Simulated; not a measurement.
Single-point calculation, with input and output: Ta$_{8}$C

The run: single-point calculation of Ta$_{8}$C (slab, 9 atoms in the cell). Method and program: DFT, PBEsol, plane waves, PAW, no spin polarisation.

The structure derives from an entry of the Crystallography Open Database. Figures and captions count atoms from 1; the log counts them from 0 in places.

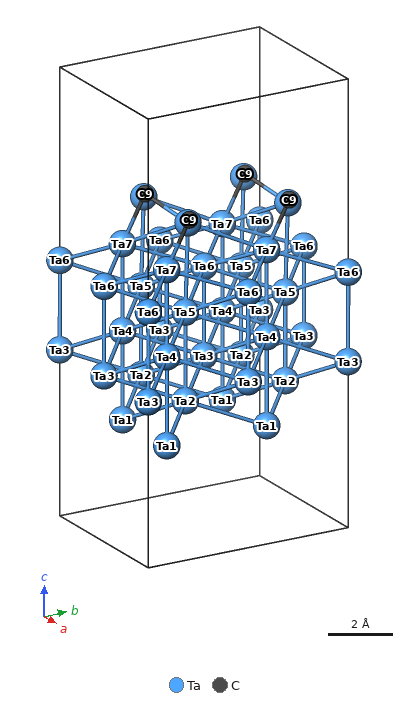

The input geometry (ball-and-stick view of the 2 × 2 repeat of the cell, with the vacuum cut short, seen slightly off an axis; atoms are numbered from 1 in the order of the input). An atom can appear more than once, as a periodic image.

Input
```yaml
crystal:
  lattice:
    - [4.6393552032, 0.0, 0.0]
    - [-2.3196776016, 4.0177994632, 0.0]
    - [0.0, 0.0, 25.629030907]
  atoms:
    - { symbol: Ta, position: [0.6666666667, 0.3333333334, 0.3316551465] }
    - { symbol: Ta, position: [0.3333333333, 0.6666666666, 0.3686056039] }
    - { symbol: Ta, position: [0.0, 0.0, 0.4055560613] }
    - { symbol: Ta, position: [0.6666666667, 0.3333333334, 0.4425065188] }
    - { symbol: Ta, position: [0.3338074028, 0.6669037014, 0.4790600836] }
    - { symbol: Ta, position: [0.0017775126, 0.0008887563, 0.5171577092] }
    - { symbol: Ta, position: [0.6654088, 0.3327044, 0.5511200961] }
    - { symbol: Ta, position: [0.3612747016, 0.6806373508, 0.5909779039] }
    - { symbol: C, position: [-0.0949837987, 0.4525081007, 0.6181131992] }
basis:
  ecutwfc: 420
  ecutrho_ratio: 9
kpoints:
  mp_grid: { grid: [6, 6, 1] }
hamiltonian:
  xc: pbesol
scf:
  occupations: { method: gaussian, width: 0.1 }
  convergence: { dr2_threshold: 1.0e-08 }
output:
  forces: true
  eigenvalues: true
efield:
  axis: 3
  dipole_correction: true
  ramp_width: 0.04
```

Hardware: 2 threads of Intel Xeon (Granite Rapids), 32 GiB of memory available, shared host.

Launch command:
```bash
dft run input.yaml --threads 2 --pin off --max-ram 5120MiB --backend cpu --events-out ev --progress --plain --runs-dir out
```

What the program printed
```
Engine: dft, x86_64-unknown-linux-gnu
Pseudopotentials: kind: paw
Pseudopotential: Ta, paw, valence charge 13, recommended cutoff 420 eV (normal), Ta.paw
Pseudopotential: C, paw, valence charge 4, recommended cutoff 420 eV (normal), C.paw
Functional definition: PBEsol
  exchange = pbesol_x
  correlation = pbesol_c
Crystal: 9 atoms, lattice volume = 477.725 Å³
Basis set: ecut = 420 eV, 9403 PW (Γ), exchange–correlation on 96×96×540 points (8 copies of the dense FFT grid, shifted against one another)
Bands: 65, of which v1, the nominal top of the filled ones, is band 54 counted from 1 (53 counted from 0)
Symmetry: 2 space group operations
Space group: Cm (ITA 8), of the structure as read, at distance tolerance 7.8e-5 Å
k-points: 13 of 36 (time reversal used)
Non-local potential: Ta, projectors of the file, l = 0: 3, l = 1: 2, l = 2: 2, l = 3: 1
Non-local potential: C, projectors of the file, l = 0: 2, l = 1: 2, l = 2: 1
PAW form: soft (Blöchl's): semilocal exchange-correlation on the pseudo side does not see the compensation charge
PAW frozen core: Ta, regenerated for the run's functional, and the local potential with it (the file was generated under x = pbe(κ = 0.804, μ = 0.2195149727645171), c = pbe(β = 0.06672455060314922))
PAW frozen core: C, regenerated for the run's functional, and the local potential with it (the file was generated under x = pbe(κ = 0.804, μ = 0.2195149727645171), c = pbe(β = 0.06672455060314922))
PAW one-centre angular grid: Ta, 590 points (default); XC on 64 Gauss nodes
PAW one-centre angular grid: C, 110 points (default); XC on 64 Gauss nodes
Initial density: superposition of atomic densities (neutral atoms: chi_scale 0, normalization atom), corrected by the library's trained network
Initial wavefunctions: pseudopotential atomic-orbital guess
Functional: x = pbesol(κ = 0.804, μ = 0.12345679012345678), c = pbesol(β = 0.046)
SCF iter   1: F=—  HF=-78690.171678 eV  |F-HF|=—  |Δ(HF+E_count)|=         —  Δρ=5.55e-3  dr2=4.59e-1  ethr=1.77e-3  p=-0.141 e·Å  D=-5.32e-2 V/Å  ΔV_dip=1.36 eV  dr2_dipole=2.31e-2  V_vac-E_F(+/−)=5.37/4.01 eV  ⟨swp⟩=11.0  Hψ=4370  notcnv=0
efield: sawtooth ramp at fractional position 0.9549 (placed from the atoms, in the widest stretch of the axis that holds none; the zero of the levels goes with the place), width 0.0400; the density the first Hamiltonian is built on has a dipole p = -0.141 e·Å; the dipole correction subtracts the counter field D = -5.32e-2 V/Å, which shifts the + side's vacuum level by +1.36 eV against the − side's; the planar-averaged density in the ramp window peaks in size at 8.5e-6 e/Å³
preconditioner: auto → LDOS  [metal: Δε(μ)=0.046 eV  Ē_g=3.894 eV  σ=0.100 eV  W_gap=0.25  n_scr=82 (ndim 8)  ℏωp=11.3 eV  f_vac=0.595  D(μ)=10.70/eV (n_scr^D=82)  β→1.0]
SCF iter   2: F=—  HF=-78690.128714 eV  |F-HF|=—  |Δ(HF+E_count)|=   4.30e-2  Δρ=2.85e-3  dr2=7.92e-2  ethr=4.25e-4  p=-0.157 e·Å  D=-5.94e-2 V/Å  ΔV_dip=1.52 eV  dr2_dipole=4.31e-3  V_vac-E_F(+/−)=5.01/3.49 eV  ⟨swp⟩=2.9  Hψ=1402  notcnv=0  defer=36
SCF iter   3: F=—  HF=-78690.120391 eV  |F-HF|=—  |Δ(HF+E_count)|=   8.32e-3  Δρ=6.58e-4  dr2=6.66e-3  ethr=7.33e-5  p=-0.156 e·Å  D=-5.92e-2 V/Å  ΔV_dip=1.52 eV  dr2_dipole=2.53e-5  V_vac-E_F(+/−)=5.07/3.55 eV  ⟨swp⟩=2.1  Hψ=1158  notcnv=0  defer=36
SCF iter   4: F=—  HF=-78690.119743 eV  |F-HF|=—  |Δ(HF+E_count)|=   6.48e-4  Δρ=2.03e-4  dr2=8.70e-4  ethr=6.16e-6  p=-0.163 e·Å  D=-6.16e-2 V/Å  ΔV_dip=1.58 eV  dr2_dipole=1.16e-4  V_vac-E_F(+/−)=5.06/3.48 eV  ⟨swp⟩=2.2  Hψ=1150  notcnv=0  defer=36
SCF iter   5: F=—  HF=-78690.119714 eV  |F-HF|=—  |Δ(HF+E_count)|=   2.92e-5  Δρ=6.20e-5  dr2=8.14e-5  ethr=8.05e-7  p=-0.164 e·Å  D=-6.22e-2 V/Å  ΔV_dip=1.59 eV  dr2_dipole=5.59e-6  V_vac-E_F(+/−)=5.06/3.46 eV  ⟨swp⟩=2.0  Hψ=970  notcnv=0  defer=36
SCF iter   6: F=—  HF=-78690.119724 eV  |F-HF|=—  |Δ(HF+E_count)|=   9.72e-6  Δρ=3.51e-5  dr2=1.11e-5  ethr=7.53e-8  p=-0.166 e·Å  D=-6.27e-2 V/Å  ΔV_dip=1.61 eV  dr2_dipole=1.29e-8  V_vac-E_F(+/−)=5.06/3.45 eV  ⟨swp⟩=2.0  Hψ=1101  notcnv=0  defer=36
SCF iter   7: F=—  HF=-78690.119719 eV  |F-HF|=—  |Δ(HF+E_count)|=   4.62e-6  Δρ=9.72e-6  dr2=1.17e-6  ethr=1.03e-8  p=-0.166 e·Å  D=-6.28e-2 V/Å  ΔV_dip=1.61 eV  dr2_dipole=1.13e-8  V_vac-E_F(+/−)=5.06/3.45 eV  ⟨swp⟩=2.5  Hψ=1400  notcnv=0  defer=36
SCF iter   8: F=—  HF=-78690.119988 eV  |F-HF|=—  |Δ(HF+E_count)|=   2.69e-4  Δρ=3.07e-6  dr2=7.37e-8  ethr=1.08e-9  p=-0.166 e·Å  D=-6.28e-2 V/Å  ΔV_dip=1.61 eV  dr2_dipole=6.53e-9  V_vac-E_F(+/−)=5.06/3.45 eV  ⟨swp⟩=2.4  Hψ=1253  notcnv=0  defer=26
SCF iter   9: F=—  HF=-78690.119988 eV  |F-HF|=—  |Δ(HF+E_count)|=   5.01e-8  Δρ=9.00e-7  dr2=1.15e-8  ethr=9.26e-12  p=-0.166 e·Å  D=-6.29e-2 V/Å  ΔV_dip=1.61 eV  dr2_dipole=3.09e-9  V_vac-E_F(+/−)=5.06/3.45 eV  ⟨swp⟩=18.2  Hψ=4373  notcnv=0
SCF iter  10: F=-78690.119988 eV  HF=-78690.119988 eV  |F-HF|=1.02e-10  |Δ(HF+E_count)|=   9.69e-9  Δρ=2.96e-7  dr2=1.58e-9  ethr=9.26e-12  p=-0.166 e·Å  D=-6.29e-2 V/Å  ΔV_dip=1.61 eV  dr2_dipole=4.99e-10  V_vac-E_F(+/−)=5.06/3.45 eV  ⟨swp⟩=5.2  Hψ=2788  notcnv=0
SCF 1 converged in 10 iterations: F = -78690.119988 eV  dr2 = 1.58e-9
  greatest PAW one-centre occupation: 1.000 electrons in one spin orbital (limit 2), on the Ta atom at site 6 (counted from 0), in its partial waves of l = 0
```

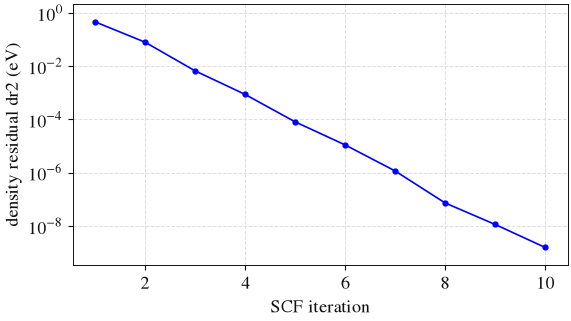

Convergence of the self-consistent field: density residual dr2 against the SCF iteration. The residual falls at every step.

```
SCF converged after 10 iterations
Free energy (F): -78690.119988 eV
Harris-Foulkes:  -78690.119988 eV  (|F-HF|=1.02e-10)
Internal energy: -78690.063925 eV  (E = F + TS)
E sigma→0 (E₀):  -78690.091957 eV
Entropy (-TS):   -0.056063 eV (-6.229 meV/atom)
Fermi energy:    2.911116 eV
Dipole field:    D = -0.062882 V/Å  (p = -0.166013 e·Å, saw-weighted, corrected)
Work function:   Φ+ = 5.0591 eV   Φ− = 3.4475 eV
Levels:          The Fermi level and band energies are counted from a zero that moves with the ramp; work functions are not
--- Per-component energies (eV) ---
  E_band       = -2490.227918
  E_kinetic    = 3001.878576
  E_local      = -120053.954870  (includes V_loc(G=0)·N_el)
  E_nonlocal   = 171.171821
  E_hartree    = 58497.211170
  E_xc         = -1773.214978
  E_vxc        = -1676.133930  (∫ρ·V_xc dr)
  E_paw        = -66274.576931  (= ΣΔE_a)
  E_vpaw       = -926.185930  (= ΣTr[D̂ρ^β])
  E_aug_tail   = -0.000020  (compensation charges beyond the density's cutoff)
  E_efield     = 0.005220  (sawtooth field / dipole correction)
  E_vefield    = -1.421841  (∫n·V_field dr)
  E_ewald      = 47739.685813
  E_core_change = 1.730272  (= ΣΔE_core)
  E_smearing   = -0.056063  (= −TS)
  E_closure    = -0.000000  (closes the sum)
  Σ components = -78690.119988   (vs F -78690.119988, Δ=0.00e0)
--- Forces (eV/Å), atoms counted from 1 ---
  atom   1  Ta    -0.04688311    -0.02706797     2.32047615
  atom   2  Ta     0.04942895     0.02853782     0.14403817
  atom   3  Ta    -0.09393811    -0.05423520    -1.18118374
  atom   4  Ta     0.09026096     0.05211219    -1.28282515
  atom   5  Ta     0.00064571     0.00037280    -0.00012793
  atom   6  Ta    -0.00071513    -0.00041288    -0.00197063
  atom   7  Ta     0.00113861     0.00065738     0.00394507
  atom   8  Ta     0.00043425     0.00025072    -0.00037824
  atom   9  C     -0.00035586    -0.00020546    -0.00194891
  max |Σ_I F_I| component: 2.48e-5 eV/Å
--- Band table (eV; the first three rows and the last of 13) ---
  k-point 0: bands = ["-64.9496", "-64.8841", "-64.4074", "-64.3768", "-64.1039", "-64.0717", "-63.9582", "-63.7694", "-31.6277", "-31.5861", "-31.4713", "-31.4536", "-31.4363", "-31.3825", "-31.1556", "-31.1379", "-31.1323", "-31.0878", "-31.0835", "-30.8781", "-30.8208", "-30.7951", "-30.7700", "-30.7370", "-30.4909", "-30.4676", "-30.3907", "-30.3180", "-30.2775", "-30.2447", "-30.1554", "-30.1417", "-6.6199", "-4.2461", "-2.3379", "-0.7698", "-0.6366", "-0.2560", "0.1364", "0.1371", "0.6129", "0.7689", "1.0812", "1.0975", "1.3596", "1.4451", "1.4944", "1.5409", "1.7479", "1.7899", "2.0689", "2.3473", "2.4686", "2.4809", "2.9714", "3.0053", "3.1358", "3.5412", "4.6661", "5.2406", "5.2905", "5.3097", "5.4294", "6.1016", "6.2026"]
  k-point 1: bands = ["-64.9491", "-64.8838", "-64.4049", "-64.3754", "-64.1057", "-64.0698", "-63.9623", "-63.7705", "-31.6371", "-31.5926", "-31.4803", "-31.4728", "-31.4424", "-31.3986", "-31.1949", "-31.1758", "-31.1430", "-31.0665", "-31.0591", "-30.8840", "-30.7899", "-30.7658", "-30.7548", "-30.6671", "-30.4694", "-30.4670", "-30.3872", "-30.3092", "-30.2918", "-30.2412", "-30.1966", "-30.1526", "-6.5190", "-3.8921", "-2.1391", "-0.6134", "-0.4362", "-0.4037", "-0.0748", "0.0392", "0.5283", "0.5678", "0.7913", "0.8982", "1.1201", "1.3776", "1.5455", "1.6830", "1.8578", "2.0824", "2.3579", "2.5077", "2.6274", "2.7825", "3.0165", "3.1392", "3.4320", "3.7406", "4.5220", "4.9630", "5.0337", "5.1764", "5.3516", "5.8739", "6.0737"]
  k-point 2: bands = ["-64.9483", "-64.8831", "-64.3998", "-64.3724", "-64.1093", "-64.0654", "-63.9713", "-63.7728", "-31.6583", "-31.6059", "-31.5172", "-31.4858", "-31.4434", "-31.4287", "-31.2409", "-31.2266", "-31.1241", "-31.0615", "-31.0451", "-30.8203", "-30.8036", "-30.7398", "-30.6853", "-30.5737", "-30.5026", "-30.4388", "-30.3796", "-30.3434", "-30.2855", "-30.2521", "-30.2153", "-30.1570", "-6.3252", "-2.9093", "-1.6293", "-0.8087", "-0.7141", "-0.3122", "-0.1364", "0.0739", "0.2746", "0.4014", "0.8213", "0.8759", "1.1740", "1.3024", "1.6102", "1.7199", "1.8924", "2.0846", "2.3501", "2.7590", "2.8546", "2.9816", "3.1896", "3.3651", "3.5518", "3.8733", "4.2382", "4.4881", "4.5742", "4.9777", "5.2852", "5.3940", "5.4676"]
  k-point 12: bands = ["-64.9478", "-64.8831", "-64.3972", "-64.3708", "-64.1111", "-64.0628", "-63.9761", "-63.7736", "-31.6739", "-31.6252", "-31.5439", "-31.5108", "-31.4427", "-31.3861", "-31.2560", "-31.2439", "-31.1022", "-31.0618", "-31.0379", "-30.8224", "-30.8074", "-30.7326", "-30.6394", "-30.5902", "-30.4952", "-30.4399", "-30.4107", "-30.3108", "-30.2832", "-30.2501", "-30.2136", "-30.1530", "-6.1006", "-1.7819", "-1.5486", "-1.4047", "-0.9917", "-0.7526", "-0.0163", "0.4372", "0.6509", "0.6773", "1.0861", "1.1807", "1.3478", "1.4474", "1.5149", "1.5568", "1.6913", "2.0621", "2.2197", "2.4267", "2.4681", "2.6593", "3.1170", "3.2304", "3.3182", "3.6316", "3.6910", "4.2623", "4.6925", "5.0192", "5.0904", "5.4018", "5.4478"]
```

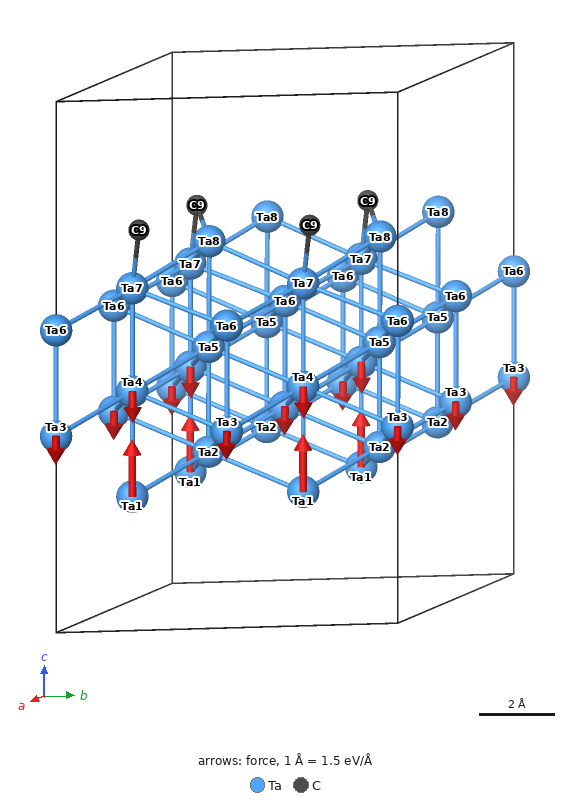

Forces on the atoms as red arrows (ball-and-stick view of the 2 × 2 repeat of the cell, with the vacuum cut short, seen slightly off an axis; atoms are numbered from 1 in the order of the input); the smallest are left out. The largest act on Ta1 (2.32 eV/Å); Ta4 (1.29 eV/Å); Ta3 (1.19 eV/Å). The geometry is not a stationary point of this energy.

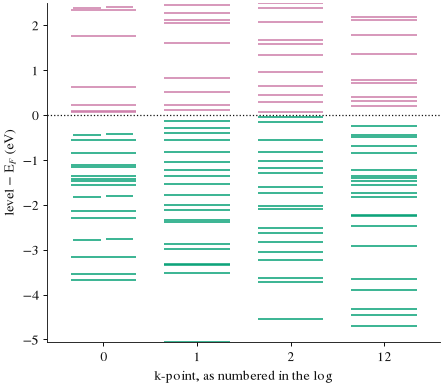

Kohn–Sham levels near the Fermi level (dotted) at the few k-points that the log prints; levels within 0.02 eV of each other stand side by side. The system is metallic on the full mesh.

Summary

| quantity | value |
| --- | --- |
| outcome | converged |
| electrons treated | 108 |
| free energy | −78690.1200 eV |
| Fermi energy | 2.911 eV |
| gap on the k-point mesh | none (metallic) |
| largest force (length of the vector) | 2.321 eV/Å |
| wall time | 11 s (CPU time 21 s) |
| peak memory | 1.2 GiB |

Notes

Settings chosen away from the usual ones: scf.convergence.dr2_threshold set to 1e-08; basis.ecutrho_ratio set to 9. Spin–orbit coupling is left out, which matters for Ta.
